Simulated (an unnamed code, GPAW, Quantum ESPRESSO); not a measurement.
# Bands by layer and vacuum level of monolayer Al2O3, part 2 of 9

Aim: the bands that angle-resolved photoemission would see on monolayer Al2O3, and the vacuum level.

unnamed code, Quantum ESPRESSO 7.5 and GPAW 26.7.0; DFT, LDA, plane-wave PAW, default files, scalar-relativistic (the session's first sound run).

So far, gap on the k-mesh (eV): step 2 (the crystal that the slab is cut from) 4.76.

## (3) Relaxation

System of this step: Al2O3. The cell holds 5 atoms: 3 O and 2 Al. Its edges and angles: a = 2.884 Å, b = 2.884 Å, c = 19.151 Å, α = 90.0°, β = 90.0°, γ = 120.0°. It derives from Al2O3. How the cell was made: sheets cut from a layered crystal; 1 sheet. Regions: L1, 1 atom (1 O); L2, 1 atom (1 Al); L3, 1 atom (1 O); in, 1 atom (1 Al); rest, 1 atom (1 O). Vacuum lies along c.

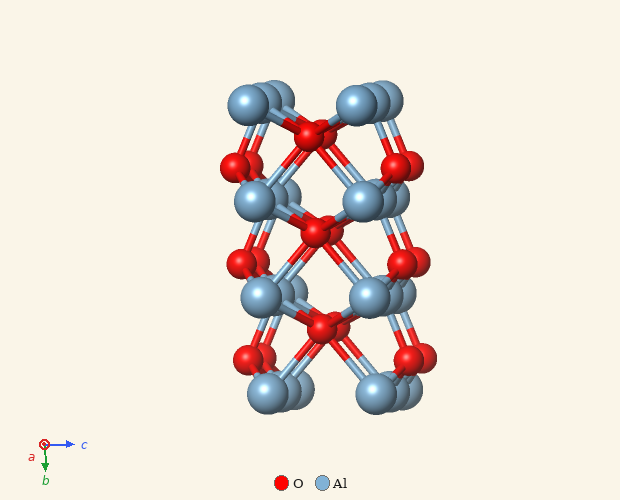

The cell of this step (oxygen red, aluminium light blue). 2×3×1 cells are drawn. Some periodic images of atoms are drawn too.

The cut or typed positions aren't at rest, and spectra shift with geometry, so the relaxation comes first. A dispersion term is on. Its parameters are those fitted for PBE, a rough choice beside LDA, which binds strongly by itself.

input.yaml reads:

```yaml
crystal:
  lattice:
    - [2.884324948, 0.0, 0.0]
    - [-1.442162474, 2.497898678, 0.0]
    - [0.0, 0.0, 19.1514369887]
  atoms:
    - { symbol: O, position: [0.333333333, 0.666666667, 0.608384478] }
    - { symbol: Al, position: [0.0, 0.0, 0.57312462] }
    - { symbol: O, position: [0.666666667, 0.333333333, 0.5] }
    - { symbol: Al, position: [0.0, 0.0, 0.42687538] }
    - { symbol: O, position: [0.333333333, 0.666666667, 0.391615522] }
kpoints:
  mp_grid: { grid: [12, 12, 1] }
scf:
  occupations: { method: fermi_dirac, width: 0.02 }
  n_extra_bands: 8
hamiltonian:
  xc: lda
  pseudopotentials: { kind: paw }
  dispersion: d3bj
output:
  forces: true
  write_potential: true
  volumetric_format: []
relax:
  f_tol: 0.03
  max_steps: 45
```

The run is started by

```
> dft run input.yaml --threads 4 --pin off --max-ram 12288MiB --backend cpu --events-out ev --progress --plain --runs-dir out
```

Numbers of over 12 decimals in the logs are rounded to 6 here.

The program printed:

```text
Warning: the engine holds no damping parameters fitted to this dispersion correction and functional, so the run takes those fitted to pbe (hamiltonian.dispersion, under Limitations)
[...]
Crystal: 5 atoms, lattice volume = 137.981 Å³
Basis set: ecut = 420 eV, 2717 PW (Γ)
Bands: 20, of which v1, the nominal top of the filled ones, is band 12 counted from 1 (11 counted from 0)
Symmetry: 12 space group operations
[...]
k-points: 19 of 144 (time reversal used)
[...]
SCF iter   1: F=—  HF=-2699.317114 eV  |F-HF|=—  |Δ(HF+E_count)|=         —  Δρ=9.34e-3  dr2=1.15e-1  ethr=1.77e-3  ⟨swp⟩=9.6  Hψ=2819  notcnv=0  defer=2
[...]
SCF iter   6: F=-2699.281510 eV  HF=-2699.281505 eV  |F-HF|=5.49e-6  |Δ(HF+E_count)|=   5.19e-5  Δρ=3.06e-5  dr2=7.77e-7  ethr=3.31e-8  ⟨swp⟩=13.8  Hψ=3029  notcnv=0
SCF 1 converged in 6 iterations: F = -2699.281510 eV  dr2 = 7.77e-7
[...]
relax step   1: F+E_penalty+E_count = -2699.28151010 eV  Δ(F+E_penalty+E_count) = +0.000e0 eV  max|allowed force component| = 5.662e-1 eV/Å  Δτ_max = 0.0000 Å  (6 SCF iters, dr2 threshold 2.25e-5 eV, accepted)
[...]
iter 1 solved again at ethr=1.25e-4 eV; its pass at ethr=3.10e-3 eV (dr2=3.00e-2 eV) is discarded
[...]
SCF iter   6: F=-2699.317874 eV  HF=-2699.317875 eV  |F-HF|=4.29e-8  |Δ(HF+E_count)|=   9.97e-7  Δρ=1.12e-5  dr2=8.97e-8  ethr=2.91e-8  ⟨swp⟩=12.0  Hψ=2771  notcnv=0
SCF 2 converged in 6 iterations: F = -2699.317874 eV  dr2 = 8.97e-8
relax step   2: F+E_penalty+E_count = -2699.31787446 eV  Δ(F+E_penalty+E_count) = -3.636e-2 eV  max|allowed force component| = 2.301e-1 eV/Å  Δτ_max = 0.0513 Å  (6 SCF iters, dr2 threshold 2.00e-5 eV, accepted)
SCF iter   1: F=—  HF=-2699.322200 eV  |F-HF|=—  |Δ(HF+E_count)|=         —  Δρ=1.25e-3  dr2=3.54e-3  ethr=5.99e-5  ⟨swp⟩=4.0  Hψ=1253  notcnv=0  defer=46
[...]
SCF iter   5: F=-2699.320819 eV  HF=-2699.320820 eV  |F-HF|=2.33e-7  |Δ(HF+E_count)|=   8.52e-7  Δρ=3.67e-5  dr2=6.48e-7  ethr=1.38e-8  ⟨swp⟩=11.9  Hψ=2777  notcnv=0
SCF 3 converged in 5 iterations: F = -2699.320819 eV  dr2 = 6.48e-7
relax step   3: F+E_penalty+E_count = -2699.32081931 eV  Δ(F+E_penalty+E_count) = -2.945e-3 eV  max|allowed force component| = 5.885e-2 eV/Å  Δτ_max = 0.0131 Å  (5 SCF iters, dr2 threshold 3.31e-6 eV, accepted)
SCF iter   1: F=—  HF=-2699.320970 eV  |F-HF|=—  |Δ(HF+E_count)|=         —  Δρ=1.52e-4  dr2=9.74e-5  ethr=2.07e-6  ⟨swp⟩=2.0  Hψ=999  notcnv=0  defer=46
[...]
SCF iter   5: F=-2699.320931 eV  HF=-2699.320931 eV  |F-HF|=1.62e-8  |Δ(HF+E_count)|=   6.57e-9  Δρ=5.75e-6  dr2=2.30e-8  ethr=4.17e-10  ⟨swp⟩=10.3  Hψ=2416  notcnv=0
SCF 4 converged in 5 iterations: F = -2699.320931 eV  dr2 = 2.30e-8
relax step   4: F+E_penalty+E_count = -2699.32093107 eV  Δ(F+E_penalty+E_count) = -1.118e-4 eV  max|allowed force component| = 2.163e-3 eV/Å  Δτ_max = 0.0012 Å  (5 SCF iters, accepted)
NSCF: frozen V_eff on 19 k-points
the band table was solved once a step of the walk had ended and its energy, with any forces and stress, was formed, with the checks that follow a solve (3336 applications of the Hamiltonian). They found nothing against the state; the energy, forces and stress were not computed again (output.eigenvalues in the input reference)
WARN: The output density's exchange-correlation potential varies sharply where the density is thin. Do not read a vacuum level from v_tot or v_xc, or from such a field of the output density. On a cell that repeats whose density bears no net charge and no dipole along the vacuum's axis use v_es (v_loc + v_h of the components); under efield.dipole_correction with no amplitude use v_es + v_field, which holds any externa [...]
SCF converged after 5 iterations
Free energy (F): -2699.320931 eV
[...]
Internal energy: -2699.320931 eV  (E = F + TS)
E sigma→0 (E₀):  -2699.320931 eV
Fermi energy:    -1.117200 eV
[...]
--- Forces (eV/Å), atoms counted from 1 ---
  atom   1  O      0.00000000     0.00000000    -0.00004741
  atom   2  Al    -0.00000000    -0.00000000     0.00216288
  atom   3  O     -0.00000000    -0.00000000    -0.00000000
  atom   4  Al    -0.00000000    -0.00000000    -0.00216288
  atom   5  O      0.00000000     0.00000000     0.00004741
  max |Σ_I F_I| component: 6.85e-16 eV/Å
--- Band table (eV; the first three rows and the last of 19) ---
  k-point 0: bands = [... 8 lower, -4.9978, -4.2678, -4.2678, -3.8652, 1.2927, 3.6704, 3.8956, 4.8783, ... 4 higher]
  k-point 1: bands = [... 8 lower, -5.0501, -4.5052, -4.2848, -3.7150, 1.7026, 3.8595, 4.1186, 5.0753, ... 4 higher]
  k-point 2: bands = [... 8 lower, -5.1900, -4.6509, -4.3468, -3.5884, 2.6052, 4.3507, 4.6315, 5.6329, ... 4 higher]
  k-point 18: bands = [... 8 lower, -6.4838, -4.8820, -4.7351, -3.5932, 5.8406, 6.1361, 7.3429, 8.5891, ... 4 higher]
--- Relaxed structure (4 steps of the walk, 4 accepted, 0 SCFs on fresh bases) ---
  F+E_penalty+E_count = -2699.32093107 eV   max|allowed force component| = 2.163e-3 eV/Å
  atoms:
    - { symbol: O, position: [0.333333, 0.666667, 0.604970] }
    - { symbol: Al, position: [7.622368881410485e-18, -1.1842378944672313e-17, 0.571327] }
    - { symbol: O, position: [0.666667, 0.333333, 0.500000] }
    - { symbol: Al, position: [7.180604776811683e-18, -1.1842378944672313e-17, 0.428673] }
    - { symbol: O, position: [0.333333, 0.666667, 0.395030] }
```

Elapsed: 5.2 s, on 4 threads of Arm Neoverse V1, shared host; peak memory 0.36 GiB.

Step by step:

| step | energy less that of the first step (eV) | largest force component (eV/Å) |
| --- | --- | --- |
| 1 | 0.0000 | 0.5662 |
| 2 | -0.0364 | 0.2301 |
| 3 | -0.0393 | 0.0589 |
| 4 | -0.0394 | 0.0022 |

Forces are held to the 12 operations that the run works with; a distortion that breaks them can't arise in this run.

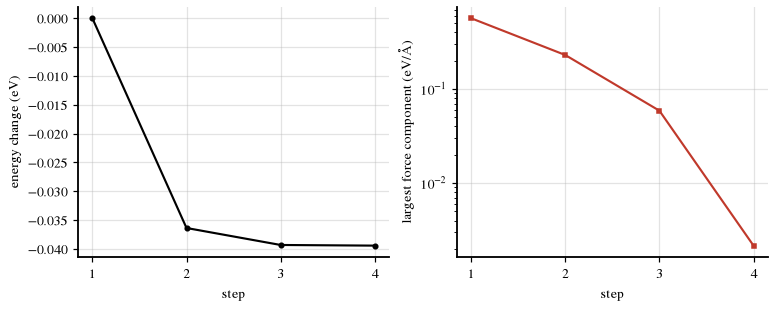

Energy and largest force along the relaxation.

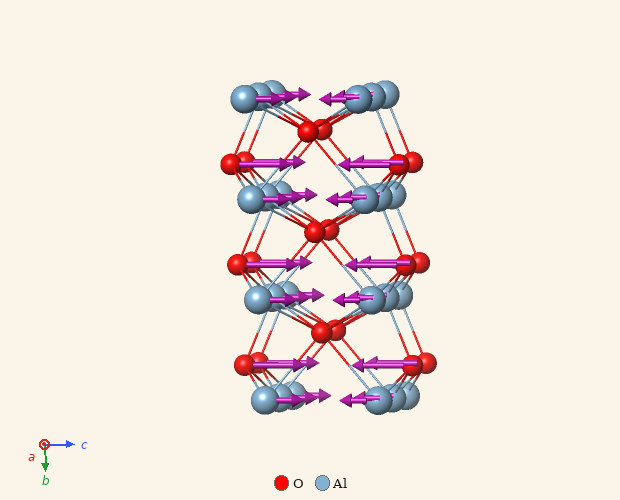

Displacements in the relaxation, exaggerated; the longest in the cell stands for 0.07 Å. 2×3×1 cells are drawn. Some periodic images of atoms are drawn too.

The atoms that moved most (Å):

| atom | dx | dy | dz | length |
| --- | --- | --- | --- | --- |
| O5 | 0.000 | 0.000 | 0.065 | 0.065 |
| O1 | 0.000 | 0.000 | -0.065 | 0.065 |
| Al4 | 0.000 | 0.000 | 0.034 | 0.034 |
| Al2 | 0.000 | 0.000 | -0.034 | 0.034 |

Final coordinates:

```cif
data_structure
_symmetry_space_group_name_H-M 'P 1'
_symmetry_Int_Tables_number 1
_cell_length_a 2.8843
_cell_length_b 2.8843
_cell_length_c 19.1514
_cell_angle_alpha 90.000
_cell_angle_beta 90.000
_cell_angle_gamma 120.000
_cell_volume 137.98
loop_
_atom_site_label
_atom_site_type_symbol
_atom_site_fract_x
_atom_site_fract_y
_atom_site_fract_z
_atom_site_occupancy
O1 O 0.33333 0.66667 0.60497 1
Al2 Al 0.00000 0.00000 0.57133 1
O3 O 0.66667 0.33333 0.50000 1
Al4 Al 0.00000 0.00000 0.42867 1
O5 O 0.33333 0.66667 0.39503 1
```

This step gave:

- free energy: -2699.3209 eV
- Fermi energy: -1.117 eV
- gap on the k-mesh: 4.881 eV
- ionisation potential, upper face: 8.547 eV
- upper vacuum level less the lowest empty level (Kohn–Sham affinity): 3.667 eV
- ionisation potential, lower face: 8.547 eV

The relaxation ends 7.9 meV an atom lower, with a largest force component of 0.0022 eV/Å.

(Part 2 of 9 ends here.)

[Logs are printed without paths, hosts, clocks, repeated set-up lines and the standing remarks that a program may print on its own settings, such as how far it seeks lower states.]

[Hosts, paths, dates, database ids (printed as entryN), source tags and the programs' standing remarks are cut or masked in the printed files.]

[Maps of the electrostatic potential energy from the unnamed code leave out the sawtooth potential of an applied field or a dipole correction, so their vacuum need not be flat; work functions include it.]
